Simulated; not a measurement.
# BN: a two-dimensional strain map

This session takes BN and sets out to map the energy over biaxial and axial strain.

Computed with an electronic-structure code (DFT r2SCAN, scalar-relativistic, plane waves, PAW, unless a step's input says otherwise).

## 1. Starting point

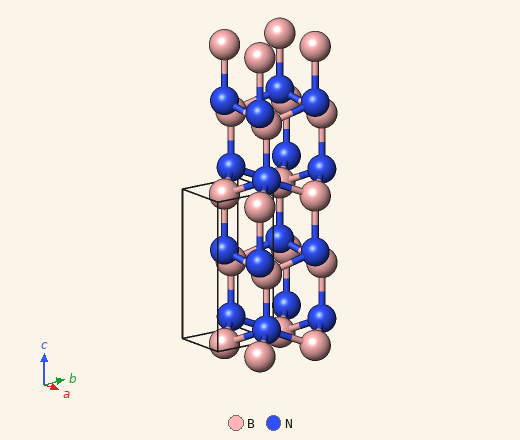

The starting structure, seen slightly off an axis (boron pink, nitrogen blue). 2×2×2 cells are drawn. Atoms on the faces are drawn again on the opposite ones.

Structure file:

```cif
data_structure
_symmetry_space_group_name_H-M 'P6_3mc'
_symmetry_Int_Tables_number 186
_cell_length_a 2.5539
_cell_length_b 2.5539
_cell_length_c 4.2269
_cell_angle_alpha 90.000
_cell_angle_beta 90.000
_cell_angle_gamma 120.000
_cell_volume 23.88
loop_
_atom_site_label
_atom_site_type_symbol
_atom_site_symmetry_multiplicity
_atom_site_Wyckoff_symbol
_atom_site_fract_x
_atom_site_fract_y
_atom_site_fract_z
_atom_site_occupancy
B1 B 2 b 0.66667 0.33333 0.99972 1
N1 N 2 b 0.66667 0.33333 0.62528 1
```

It goes back to an entry of the Materials Project, which need not be the stable form.

No relaxation comes first: the listed cell is the starting point.

## 2. The reference cell

Reference values: F = -1087.9318 eV; pressure -4.74 GPa; largest force 0.025 eV/Å; gap on the mesh 5.76 eV. It was computed beforehand with the settings of the runs below.

## 3. Setting up a two-dimensional strain map

The cell is strained by p along both x and y and by q along z, with fractional coordinates fixed.

## 4. p = -0.080, q = -0.080

Contents of input.yaml:

```yaml
crystal:
  lattice:
    - [2.3496244336, 0.0, 0.0]
    - [-1.1748122168, 2.0348344488, 0.0]
    - [0.0, 0.0, 3.8887066]
  atoms:
    - { symbol: B, position: [0.6666666667, 0.3333333333, 0.999724] }
    - { symbol: B, position: [0.3333333333, 0.6666666667, 0.499724] }
    - { symbol: "N", position: [0.6666666667, 0.3333333333, 0.625276] }
    - { symbol: "N", position: [0.3333333333, 0.6666666667, 0.125276] }
basis:
  ecutwfc: 500
kpoints:
  mp_grid: { grid: [12, 12, 6] }
hamiltonian:
  xc: r2scan
scf:
  occupations: { method: gaussian, width: 0.05 }
output:
  forces: true
  stress: true
  eigenvalues: true
```

The run is started by

```
dft run input.yaml --threads 1 --pin off --max-ram 2560MiB --backend cpu --events-out ev --progress --plain --runs-dir out
```

Log, cut to the lines that bear on the results:

```text
Warning: RAYON_NUM_THREADS=1 ignored (pool sized by the plan → 1); use --threads N
[...]
Pseudopotentials: kind: paw
Pseudopotential: B, paw, valence charge 3, recommended cutoff 500 eV (meta_gga), B.paw
Pseudopotential: N, paw, valence charge 5, recommended cutoff 500 eV (meta_gga), N.paw
Functional definition: r2SCAN
[...]
Crystal: 4 atoms, lattice volume = 18.592 Å³
Basis set: ecut = 500 eV, 465 PW (Γ), exchange–correlation on 72×72×120 points (64 copies of the dense FFT grid, shifted against one another)
Bands: 12, of which v1, the nominal top of the filled ones, is band 8 counted from 1 (7 counted from 0)
Symmetry: 12 space group operations
Space group: P63mc (ITA 186), of the structure as read, at distance tolerance 2.6e-5 Å
[...]
SCF converged after 7 iterations
Free energy (F): -1086.082119 eV
[...]
E sigma→0 (E₀):  -1086.082119 eV
Fermi energy:    18.140825 eV
[...]
--- Forces (eV/Å), atoms counted from 1 ---
  atom   1  B      0.00000000     0.00000000    -0.21660785
  atom   2  B      0.00000000    -0.00000000    -0.21660785
  atom   3  N      0.00000000    -0.00000000     0.21655261
  atom   4  N      0.00000000     0.00000000     0.21655261
[...]
--- Stress (GPa, compression-positive) ---
      142.490493      -0.000000       0.000000
        0.000000     142.490493       0.000000
       -0.000000       0.000000     143.542455
  P = ⅓ Tr σ = 142.8411 GPa (1428.411 kbar)
--- Band table (eV; the first three rows and the last of 76) ---
  k-point 0: bands = ["-9.0724", "-3.6225", "1.6297", "12.7119", "12.7119", "15.1248", "15.5057", "15.5057", "25.6356", "25.6356", "26.1526", "28.9966"]
[...]
```

It took 3.2 s on 1 thread of Intel Xeon at 2.70GHz, shared host; peak memory 0.36 GiB.

## 5. At p = -0.080, q = 0.000

Edit input.yaml of step 4 so:

```diff
@@ -4,3 +4,3 @@
     - [-1.1748122168, 2.0348344488, 0.0]
-    - [0.0, 0.0, 3.8887066]
+    - [0.0, 0.0, 4.226855]
   atoms:
```

The run is started by

```
dft run input.yaml --threads 1 --pin off --max-ram 2560MiB --backend cpu --events-out ev --progress --plain --runs-dir out
```

Log, cut to the lines that bear on the results:

```text
Warning: RAYON_NUM_THREADS=1 ignored (pool sized by the plan → 1); use --threads N
[...]
Pseudopotentials: kind: paw
Pseudopotential: B, paw, valence charge 3, recommended cutoff 500 eV (meta_gga), B.paw
Pseudopotential: N, paw, valence charge 5, recommended cutoff 500 eV (meta_gga), N.paw
Functional definition: r2SCAN
[...]
Crystal: 4 atoms, lattice volume = 20.209 Å³
[...]
  atom   3  N     -0.00000000    -0.00000000     0.51754882
  atom   4  N     -0.00000000     0.00000000     0.51754882
[...]
--- Stress (GPa, compression-positive) ---
      123.002364      -0.000000       0.000000
        0.000000     123.002364       0.000000
        0.000000       0.000000       6.526794
  P = ⅓ Tr σ = 84.1772 GPa (841.772 kbar)
--- Band table (eV; the first three rows and the last of 76) ---
  k-point 0: bands = ["-9.5625", "-5.4038", "0.7700", "12.1684", "12.1684", "13.0551", "14.0735", "14.0735", "21.1722", "24.6882", "24.6882", "28.1462"]
[...]
```

Run time: 3.4 s. Hardware: 1 thread of Intel Xeon at 2.70GHz, shared host; peak memory 0.37 GiB.

## 6. p = -0.080, q = 0.080

Edit input.yaml of step 5 so:

```diff
@@ -4,3 +4,3 @@
     - [-1.1748122168, 2.0348344488, 0.0]
-    - [0.0, 0.0, 4.226855]
+    - [0.0, 0.0, 4.5650034]
   atoms:
```

The run is started by

```
dft run input.yaml --threads 1 --pin off --max-ram 2560MiB --backend cpu --events-out ev --progress --plain --runs-dir out
```

Log, cut to the lines that bear on the results:

```text
[...]
SCF converged after 7 iterations
Free energy (F): -1086.412650 eV
[...]
E sigma→0 (E₀):  -1086.412650 eV
Fermi energy:    14.968062 eV
[...]
--- Forces (eV/Å), atoms counted from 1 ---
  atom   1  B      0.00000000     0.00000000     0.45554045
  atom   2  B     -0.00000000    -0.00000000     0.45554045
  atom   3  N      0.00000000    -0.00000000    -0.45561635
  atom   4  N     -0.00000000     0.00000000    -0.45561635
[...]
--- Stress (GPa, compression-positive) ---
      108.257671       0.000000       0.000000
        0.000000     108.257671       0.000000
        0.000000       0.000000     -70.746767
  P = ⅓ Tr σ = 48.5895 GPa (485.895 kbar)
--- Band table (eV; the first three rows and the last of 76) ---
  k-point 0: bands = ["-10.0305", "-6.9019", "0.1415", "11.1059", "11.6371", "11.6371", "12.9320", "12.9320", "17.0037", "23.8173", "23.8173", "26.4017"]
[...]
```

Run time: 3.8 s. Hardware: 1 thread of Intel Xeon at 2.70GHz, shared host; peak memory 0.38 GiB.

## 7. At p = 0.000, q = -0.080

Edit input.yaml of step 6 so:

```diff
@@ -2,5 +2,5 @@
   lattice:
-    - [2.3496244336, 0.0, 0.0]
-    - [-1.1748122168, 2.0348344488, 0.0]
-    - [0.0, 0.0, 4.5650034]
+    - [2.5539396017, 0.0, 0.0]
+    - [-1.2769698009, 2.2117765748, 0.0]
+    - [0.0, 0.0, 3.8887066]
   atoms:
```

The run is started by

```
dft run input.yaml --threads 1 --pin off --max-ram 2560MiB --backend cpu --events-out ev --progress --plain --runs-dir out
```

Log, cut to the lines that bear on the results:

```text
[...]
SCF converged after 6 iterations
Free energy (F): -1087.393513 eV
[...]
E sigma→0 (E₀):  -1087.393513 eV
Fermi energy:    15.341655 eV
[...]
--- Forces (eV/Å), atoms counted from 1 ---
  atom   1  B     -0.00000000    -0.00000000     0.68528655
  atom   2  B      0.00000000     0.00000000     0.68528655
  atom   3  N      0.00000000     0.00000000    -0.68523283
  atom   4  N     -0.00000000    -0.00000000    -0.68523283
[...]
--- Stress (GPa, compression-positive) ---
        1.397481      -0.000000       0.000000
       -0.000000       1.397481      -0.000000
        0.000000      -0.000000     106.131980
  P = ⅓ Tr σ = 36.3090 GPa (363.090 kbar)
--- Band table (eV; the first three rows and the last of 76) ---
  k-point 0: bands = ["-9.9811", "-4.6037", "0.6191", "9.2643", "9.2643", "12.1673", "12.3649", "12.3649", "20.9588", "20.9588", "21.7052", "23.5956"]
[...]
```

Run time: 3.5 s. Hardware: 1 thread of Intel Xeon at 2.70GHz, shared host; peak memory 0.38 GiB.

## 8. Point p = 0.000, q = 0.080

Edit input.yaml of step 7 so:

```diff
@@ -4,3 +4,3 @@
     - [-1.2769698009, 2.2117765748, 0.0]
-    - [0.0, 0.0, 3.8887066]
+    - [0.0, 0.0, 4.5650034]
   atoms:
```

The run is started by

```
dft run input.yaml --threads 1 --pin off --max-ram 2560MiB --backend cpu --events-out ev --progress --plain --runs-dir out
```

Log, cut to the lines that bear on the results:

```text
[...]
SCF converged after 7 iterations
Free energy (F): -1087.465185 eV
[...]
E sigma→0 (E₀):  -1087.465185 eV
Fermi energy:    12.674122 eV
[...]
--- Forces (eV/Å), atoms counted from 1 ---
  atom   1  B      0.00000000     0.00000000     0.67293824
  atom   2  B     -0.00000000    -0.00000000     0.67293824
  atom   3  N      0.00000000     0.00000000    -0.67291077
  atom   4  N     -0.00000000     0.00000000    -0.67291077
[...]
--- Stress (GPa, compression-positive) ---
       -7.480081      -0.000000       0.000000
       -0.000000      -7.480081       0.000000
        0.000000      -0.000000     -66.900290
  P = ⅓ Tr σ = -27.2868 GPa (-272.868 kbar)
--- Band table (eV; the first three rows and the last of 76) ---
  k-point 0: bands = ["-10.7010", "-7.5178", "-0.7894", "8.3785", "8.3785", "9.2574", "9.8971", "9.8971", "16.0924", "19.2652", "19.2652", "20.4453"]
[...]
```

Wall time 4.1 s (1 thread of Intel Xeon at 2.70GHz, shared host); peak memory 0.4 GiB.

## 9. p = 0.080, q = -0.080

Edit input.yaml of step 8 so:

```diff
@@ -2,5 +2,5 @@
   lattice:
-    - [2.5539396017, 0.0, 0.0]
-    - [-1.2769698009, 2.2117765748, 0.0]
-    - [0.0, 0.0, 4.5650034]
+    - [2.7582547698, 0.0, 0.0]
+    - [-1.3791273849, 2.3887187008, 0.0]
+    - [0.0, 0.0, 3.8887066]
   atoms:
```

The run is started by

```
dft run input.yaml --threads 1 --pin off --max-ram 2560MiB --backend cpu --events-out ev --progress --plain --runs-dir out
```

Log, cut to the lines that bear on the results:

```text
[...]
SCF converged after 6 iterations
Free energy (F): -1086.589354 eV
[...]
E sigma→0 (E₀):  -1086.589354 eV
Fermi energy:    12.577337 eV
[...]
--- Forces (eV/Å), atoms counted from 1 ---
  atom   1  B      0.00000000     0.00000000     0.70435674
  atom   2  B     -0.00000000    -0.00000000     0.70435674
  atom   3  N      0.00000000    -0.00000000    -0.70441986
  atom   4  N      0.00000000     0.00000000    -0.70441986
[...]
--- Stress (GPa, compression-positive) ---
      -61.861899      -0.000000      -0.000000
        0.000000     -61.861899       0.000000
        0.000000       0.000000      78.166066
  P = ⅓ Tr σ = -15.1859 GPa (-151.859 kbar)
--- Band table (eV; the first three rows and the last of 76) ---
  k-point 0: bands = ["-10.7364", "-5.5683", "-0.2077", "6.6201", "6.6201", "9.3989", "9.9614", "9.9614", "16.0770", "17.2823", "17.2823", "18.4851"]
[...]
```

It took 4.2 s on 1 thread of Intel Xeon at 2.70GHz, shared host; peak memory 0.41 GiB.

## 10. p = 0.080, q = 0.000

Edit input.yaml of step 9 so:

```diff
@@ -4,3 +4,3 @@
     - [-1.3791273849, 2.3887187008, 0.0]
-    - [0.0, 0.0, 3.8887066]
+    - [0.0, 0.0, 4.226855]
   atoms:
@@ -22 +22,5 @@
   eigenvalues: true
+  write_density: true
+  write_potential: true
+  elf: true
+  volumetric_format: npy
```

The run is started by

```
dft run input.yaml --threads 1 --pin off --max-ram 2560MiB --backend cpu --events-out ev --progress --plain --runs-dir out
```

Log, cut to the lines that bear on the results:

```text
Warning: RAYON_NUM_THREADS=1 ignored (pool sized by the plan → 1); use --threads N
[...]
Pseudopotentials: kind: paw
Pseudopotential: B, paw, valence charge 3, recommended cutoff 500 eV (meta_gga), B.paw
Pseudopotential: N, paw, valence charge 5, recommended cutoff 500 eV (meta_gga), N.paw
Functional definition: r2SCAN
[...]
Crystal: 4 atoms, lattice volume = 27.849 Å³
[...]
  atom   3  N      0.00000000    -0.00000000     0.22985457
  atom   4  N     -0.00000000     0.00000000     0.22985457
[...]
--- Stress (GPa, compression-positive) ---
      -62.292674      -0.000000       0.000000
       -0.000000     -62.292674       0.000000
        0.000000       0.000000     -11.738673
  P = ⅓ Tr σ = -45.4413 GPa (-454.413 kbar)
--- Band table (eV; the first three rows and the last of 76) ---
  k-point 0: bands = ["-11.0016", "-6.9152", "-1.0303", "6.2708", "6.2708", "8.4543", "8.6816", "8.6816", "15.4864", "16.4169", "16.4169", "16.8724"]
[...]
```

It took 5.5 s on 1 thread of Intel Xeon at 2.70GHz, shared host; peak memory 0.42 GiB.

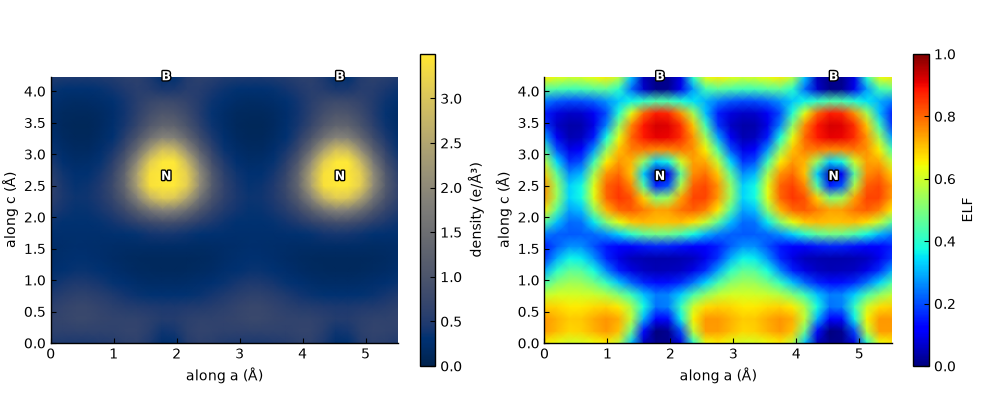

Density (left) and ELF (right) in a lattice plane of the grid's cell (edges 2.76 and 4.23 Å, at 0.333 of the third edge), which holds B and N. Only atoms in the plane are labelled. Both are smooth fields of the valence electrons: close to the nuclei they are not physical.

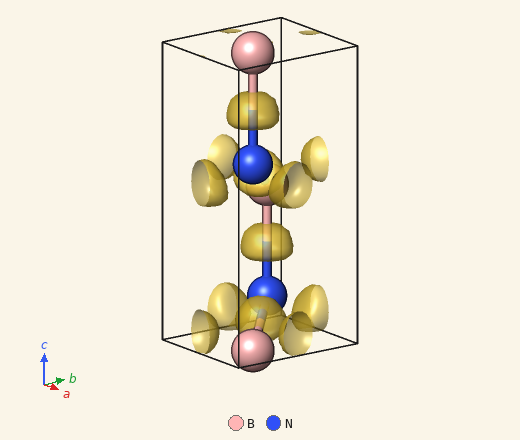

Surface of ELF = 0.85, drawn in one cell.

The highest ELF values outside the cores: 0.92 on the B–N line, 0.8 Å from B.

## 11. p = 0.080, q = 0.080

Edit input.yaml of step 10 so:

```diff
@@ -4,3 +4,3 @@
     - [-1.3791273849, 2.3887187008, 0.0]
-    - [0.0, 0.0, 4.226855]
+    - [0.0, 0.0, 4.5650034]
   atoms:
```

The run is started by

```
dft run input.yaml --threads 1 --pin off --max-ram 2560MiB --backend cpu --events-out ev --progress --plain --runs-dir out
```

Log, cut to the lines that bear on the results:

```text
[...]
SCF converged after 7 iterations
Free energy (F): -1086.449394 eV
[...]
E sigma→0 (E₀):  -1086.449394 eV
Fermi energy:    10.573296 eV
[...]
--- Forces (eV/Å), atoms counted from 1 ---
  atom   1  B      0.00000000     0.00000000     0.16345876
  atom   2  B      0.00000000    -0.00000000     0.16345876
  atom   3  N     -0.00000000     0.00000000    -0.16346166
  atom   4  N     -0.00000000    -0.00000000    -0.16346166
[...]
--- Stress (GPa, compression-positive) ---
      -60.194991       0.000000      -0.000000
       -0.000000     -60.194991       0.000000
       -0.000000       0.000000     -61.099170
  P = ⅓ Tr σ = -60.4964 GPa (-604.964 kbar)
--- Band table (eV; the first three rows and the last of 76) ---
  k-point 0: bands = ["-11.2677", "-8.1036", "-1.5846", "5.9007", "5.9007", "7.4185", "7.6235", "7.6235", "14.6503", "14.9376", "15.6702", "15.6702"]
[...]
```

It took 5.9 s on 1 thread of Intel Xeon at 2.70GHz, shared host; peak memory 0.44 GiB.

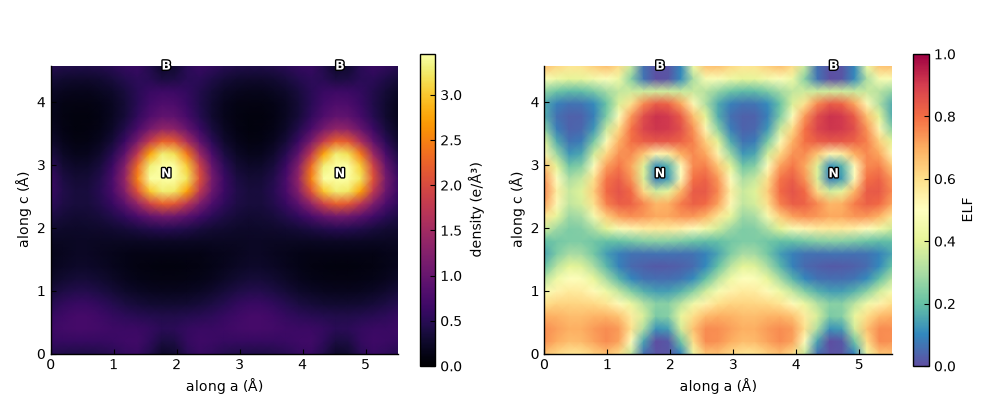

Density (left) and ELF (right) in a lattice plane of the grid's cell (edges 2.76 and 4.57 Å, at 0.333 of the third edge), which holds B and N. Only atoms in the plane are labelled. Both are smooth fields of the valence electrons: close to the nuclei they are not physical.

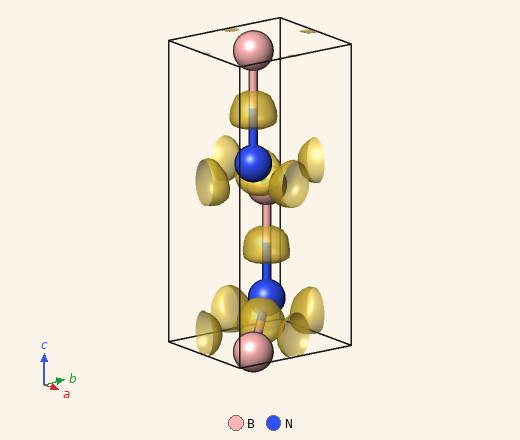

Surface of ELF = 0.85, drawn in one cell.

Maxima of ELF outside the ion cores: 0.93 on the N–B line, 0.8 Å from N; 0.91 on the B–N line, 0.8 Å from B.

(Continued in part 2 of 3.)
